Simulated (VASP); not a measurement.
# Lattice vibrations of InGe, part 2 of 3

How does the lattice of InGe vibrate? The cell is invented: it takes the structure of a Materials Project entry for GeSb (space group 123 there), with some of its atoms replaced by other elements, volume scaled by an estimate. It may not be a known or stable phase.

VASP 6.6.1; r2SCAN; plane waves and PAW (In, Ge); invented cell.

Still holding for the runs below: The k-mesh is coarse for a metal.

So far. Step 2 (Relax the host): The run ended after 4 ionic steps, 0.027 eV below its first step, once forces and stress met EDIFFG = -0.02. The relaxed cell has a = 2.909, c = 5.578 Å (conventional setting).

**3. Tight relaxation**

Force constants are second derivatives, so residual forces and stress must first be far smaller than in an ordinary relaxation. Mesh or cutoff differ from the step before, as the input shows, which can move the cell too.

INCAR reads:

```
SYSTEM = InGe
PREC = Accurate
ENCUT = 350
EDIFF = 1E-08
NELM = 120
ISMEAR = 1
SIGMA = 0.2
LREAL = .FALSE.
ALGO = Normal
METAGGA = R2SCAN
LASPH = .TRUE.
NBANDS = 9
LORBIT = 11
LWAVE = .FALSE.
LCHARG = .FALSE.
KPAR = 4
IBRION = 1
NSW = 30
ISIF = 3
EDIFFG = -0.002
POTIM = 0.4
```

POSCAR reads:

```
InGe
1.0
    2.9092738129      0.0000000000      0.0000000000
    0.0000000000      2.9092738129      0.0000000000
    0.0000000000      0.0000000000      5.5780636580
In Ge
1 1
Direct
    0.0000000000      0.0000000000      0.5000000000
    0.0000000000      0.0000000000      0.0000000000
```

KPOINTS reads:

```
Automatic mesh
0
Gamma
11 11 6
0 0 0
```

Potentials, in the order of the species: In and Ge (PBE family, release 64).

Run with:

```console
$ mpirun -np 4 vasp_std
```

The program printed:

```text
[banner, memory and clock lines left out]
running    4 mpi-ranks, on    1 nodes
 distrk:  each k-point on    1 cores,    4 groups
 distr:  one band on    1 cores,    1 groups

 POSCAR found type information on POSCAR InGe
 POSCAR found :  2 types and       2 ions
 [... a notice as in an earlier step ...]

 LDA part: xc-table for (None), standard interpolation
 POSCAR, INCAR and KPOINTS ok, starting setup
 FFT: planning ... GRIDC
 FFT: planning ... GRID_SOFT
 FFT: planning ... GRID
 WAVECAR not read
 entering main loop
       N       E                     dE             d eps       ncg     rms          rms(c)
DAV:   1    -0.224455672816E+02   -0.22446E+02   -0.21532E+03  1512   0.444E+02
DAV:   2    -0.359037021617E+02   -0.13458E+02   -0.13093E+02  2163   0.634E+01
DAV:   3    -0.362475923987E+02   -0.34389E+00   -0.34062E+00  1877   0.105E+01
DAV:   4    -0.362486578744E+02   -0.10655E-02   -0.10650E-02  1975   0.611E-01
DAV:   5    -0.362486596787E+02   -0.18043E-05   -0.18050E-05  1935   0.230E-02    0.306E+00
DAV:   6    -0.357835698153E+02    0.46509E+00   -0.30956E-01  1797   0.300E+00    0.200E+00
DAV:   7    -0.357861186474E+02   -0.25488E-02   -0.22145E-02  1758   0.945E-01    0.831E-01
DAV:   8    -0.357859040054E+02    0.21464E-03   -0.51121E-03  1697   0.480E-01    0.124E-01
DAV:   9    -0.357860782237E+02   -0.17422E-03   -0.37729E-04  1834   0.124E-01    0.654E-02
DAV:  10    -0.357861073273E+02   -0.29104E-04   -0.51081E-05  1728   0.470E-02    0.917E-03
DAV:  11    -0.357861096759E+02   -0.23486E-05   -0.39847E-06  1893   0.122E-02    0.184E-03
DAV:  12    -0.357861099611E+02   -0.28517E-06   -0.36343E-07  1832   0.347E-03    0.505E-04
DAV:  13    -0.357861101495E+02   -0.18837E-06   -0.63071E-08  1790   0.159E-03    0.268E-04
DAV:  14    -0.357861100893E+02    0.60180E-07   -0.28593E-09   895   0.356E-04    0.918E-05
DAV:  15    -0.357861100470E+02    0.42325E-07   -0.38849E-10   850   0.149E-04    0.576E-05
DAV:  16    -0.357861100502E+02   -0.32280E-08   -0.39371E-11   847   0.413E-05
   1 F= -.35786110E+02 E0= -.35784318E+02  d E =-.357861E+02
 BRION: g(F)=  0.000E+00 g(S)=  0.255E-01
 bond charge predicted
       N       E                     dE             d eps       ncg     rms          rms(c)
DAV:   1    -0.358114294578E+02   -0.25319E-01   -0.46695E-01  1759   0.307E+00    0.369E-01
DAV:   2    -0.358084061323E+02    0.30233E-02   -0.15825E-02  1725   0.708E-01    0.209E-01
DAV:   3    -0.358069863613E+02    0.14198E-02   -0.26641E-03  1695   0.252E-01    0.316E-02
DAV:   4    -0.358070280992E+02   -0.41738E-04   -0.20058E-04  1864   0.839E-02    0.192E-02
DAV:   5    -0.358070391372E+02   -0.11038E-04   -0.10229E-05  1749   0.200E-02    0.816E-03
DAV:   6    -0.358070412092E+02   -0.20720E-05   -0.32317E-06  1817   0.119E-02    0.109E-03
DAV:   7    -0.358070412730E+02   -0.63757E-07   -0.79626E-08  1746   0.184E-03    0.461E-04
DAV:   8    -0.358070412825E+02   -0.94868E-08   -0.43521E-08  1705   0.132E-03
   2 F= -.35807041E+02 E0= -.35807248E+02  d E =-.209312E-01
[...]
3 F= -.35812995E+02 E0= -.35813662E+02  d E =-.595347E-02
[...]
4 F= -.35813803E+02 E0= -.35814593E+02  d E =-.808552E-03
 BRION: g(F)=  0.140E-68 g(S)=  0.556E-05 retain N=  1 mean eig= 1.46
 eig:   1.460
 bond charge predicted
       N       E                     dE             d eps       ncg     rms          rms(c)
DAV:   1    -0.358138084721E+02   -0.51712E-05   -0.14227E-04  1732   0.556E-02    0.661E-03
DAV:   2    -0.358138079091E+02    0.56297E-06   -0.57127E-06  1652   0.132E-02    0.417E-03
DAV:   3    -0.358138077338E+02    0.17535E-06   -0.85533E-07  1727   0.469E-03    0.916E-04
DAV:   4    -0.358138078416E+02   -0.10782E-06   -0.93820E-08  1717   0.177E-03    0.437E-04
DAV:   5    -0.358138078628E+02   -0.21218E-07   -0.28226E-09   833   0.341E-04    0.209E-04
DAV:   6    -0.358138078803E+02   -0.17531E-07   -0.17077E-09   768   0.302E-04    0.275E-05
DAV:   7    -0.358138078764E+02    0.39807E-08   -0.81074E-11   762   0.692E-05
   5 F= -.35813808E+02 E0= -.35814588E+02  d E =-.457430E-05
 BRION: g(F)=  0.196E-68 g(S)=  0.597E-07 retain N=  2 mean eig= 2.45
 eig:   1.507  3.398
 reached required accuracy - stopping structural energy minimisation
```

Run time: 59 s. Hardware: 4 MPI ranks of AMD EPYC 9R14 (Zen 4), shared host; peak memory 0.62 GiB; 3.9 min of CPU time.

OUTCAR, selected parts (step 3):

```text
  LATTYP: Found a simple tetragonal cell.
 ALAT       =     2.9092738129
 C/A-ratio  =     1.9173388332

The static configuration has the point symmetry D_4h.

 Found     84 irreducible k-points:

   k-points           NKPTS =     84   k-points in BZ     NKDIM =     84   number of bands    NBANDS=      9

   ENCUT  =  350.0 eV  25.72 Ry    5.07 a.u.   4.44  4.44  8.51*2*pi/ulx,y,z

   NELECT =       7.0000    total number of electrons

 E-fermi :   4.2821

 k-point     1 :       0.0000    0.0000    0.0000
  band No.  band energies     occupation
      1      -7.3508      2.00000
      2      -2.9715      2.00000
      3      -0.3243      2.00000
      4      10.8546      0.00000
      5      10.8546      0.00000
      6      11.3456      0.00000
      7      14.4478      0.00000
      8      14.7322      0.00000
    ...

 k-point     2 :       0.0909    0.0000    0.0000
  band No.  band energies     occupation
      1      -7.1975      2.00000
      2      -2.8142      2.00000
      3      -0.1665      2.00000
      4       9.1094      0.00000
      5      10.9948      0.00000
      6      11.4996      0.00000
      7      13.7551      0.00000
      8      14.8400      0.00000
    ...

  Total       -0.0011168     -0.0011168      0.0007749      0.0000000      0.0000000     -0.0000000
  in kB       -0.0377220     -0.0377220      0.0261735      0.0000000      0.0000000     -0.0000000
  external PRESSURE =      -0.0164235 kB  Pullay stress =       0.0000000 kB

  energy-cutoff  :      350.00
  volume of cell :       47.43
      direct lattice vectors                 reciprocal lattice vectors
     2.867094215 -0.000000000 -0.000000000     0.348785190  0.000000000  0.000000000
     0.000000000  2.867094215 -0.000000000     0.000000000  0.348785190 -0.000000000
    -0.000000000  0.000000000  5.770235498     0.000000000  0.000000000  0.173303152

 POSITION                                       TOTAL-FORCE (eV/Angst)
 -----------------------------------------------------------------------------------
     -0.00000      0.00000      2.88512         0.000000     -0.000000      0.000000
     -0.00000      0.00000      0.00000        -0.000000      0.000000      0.000000
 -----------------------------------------------------------------------------------
    total drift:                                0.000000      0.000000     -0.000000

  FREE ENERGIE OF THE ION-ELECTRON SYSTEM (eV)
  ---------------------------------------------------
  free  energy   TOTEN  =       -35.8138078764 eV

  energy  without entropy=      -35.8161487281  energy(sigma->0) =      -35.81458816

 total charge
# of ion       s       p       d       tot
------------------------------------------
    1        1.300   1.247   0.131   2.679
    2        1.227   0.974   0.037   2.238
--------------------------------------------------
tot          2.527   2.221   0.169   4.917

[... 3 parts as in an earlier step ...]

[... 7 further parts left out ...]
```

CONTCAR:

```
InGe
   1.00000000000000
     2.8670942147864902   -0.0000000000000000   -0.0000000000000000
     0.0000000000000000    2.8670942147864902   -0.0000000000000000
    -0.0000000000000000    0.0000000000000000    5.7702354984350679
  In              Ge
     1     1
Direct
     0.0000000000000000   -0.0000000000000000    0.5000000000000000
    -0.0000000000000000    0.0000000000000000    0.0000000000000000
```

Relaxation path:

```tsv
step	energy less that of the first step (eV)	largest force (eV/Å)	pressure (GPa)	volume (Å³)
1	0.0000	0.0000	0.65	47.21
2	-0.0209	0.0000	-0.19	47.73
3	-0.0269	0.0000	-0.02	47.42
4	-0.0277	0.0000	-0.02	47.45
5	-0.0277	0.0000	0.00	47.43
```

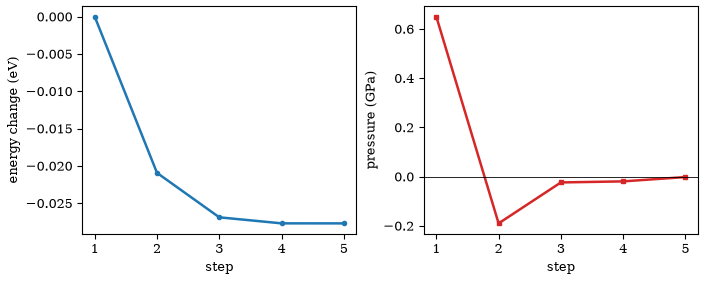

Energy and pressure along the relaxation.

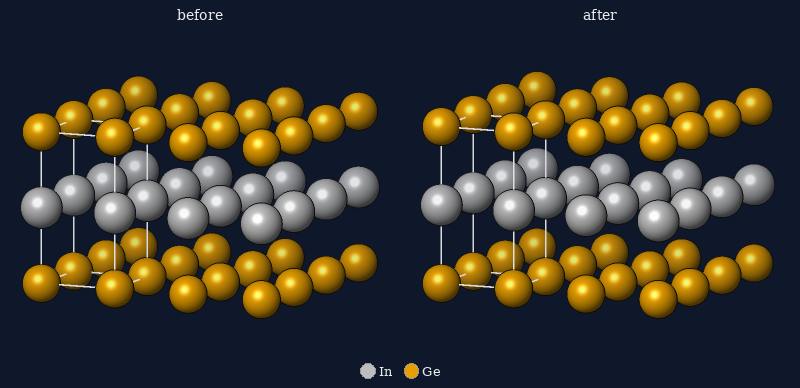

The structure before and after the relaxation, drawn at the same scale.

```tsv
conventional cell, symmetrised	before	after	change
a (Å)	2.909	2.867	-1.4 %
b (Å)	2.909	2.867	-1.4 %
c (Å)	5.578	5.770	+3.4 %
volume (Å³/atom)	23.61	23.72	+0.5 %
```

Final coordinates:

```cif
data_structure
_symmetry_space_group_name_H-M 'P 1'
_symmetry_Int_Tables_number 1
_cell_length_a 2.8671
_cell_length_b 2.8671
_cell_length_c 5.7702
_cell_angle_alpha 90.000
_cell_angle_beta 90.000
_cell_angle_gamma 90.000
_cell_volume 47.43
loop_
_atom_site_label
_atom_site_type_symbol
_atom_site_fract_x
_atom_site_fract_y
_atom_site_fract_z
_atom_site_occupancy
In1 In 0.00000 0.00000 0.50000 1
Ge2 Ge 0.00000 0.00000 0.00000 1
```

This step gave:

```
electronic cycles       : 47
free energy (TOTEN)     : -35.81 eV
energy at zero smearing : -35.81 eV
Fermi energy            : 4.282 eV
pressure                : -0.001642 GPa
```

The run ended after 5 ionic steps, 0.028 eV below its first step, once forces and stress met EDIFFG = -0.002.

[end of part 2 of 3]

[Lines on the potential files, build, host, timing and source positions are cut from VASP's logs without a mark.]

[Logs are printed without paths, hosts, clocks, repeated set-up lines and the standing remarks that a program may print on its own settings, such as how far it seeks lower states.]

[Hosts, paths, dates, database ids (printed as entryN), source tags and the programs' standing remarks are cut or masked in the printed files.]

[Runs that stopped without an error message from VASP are left out.]
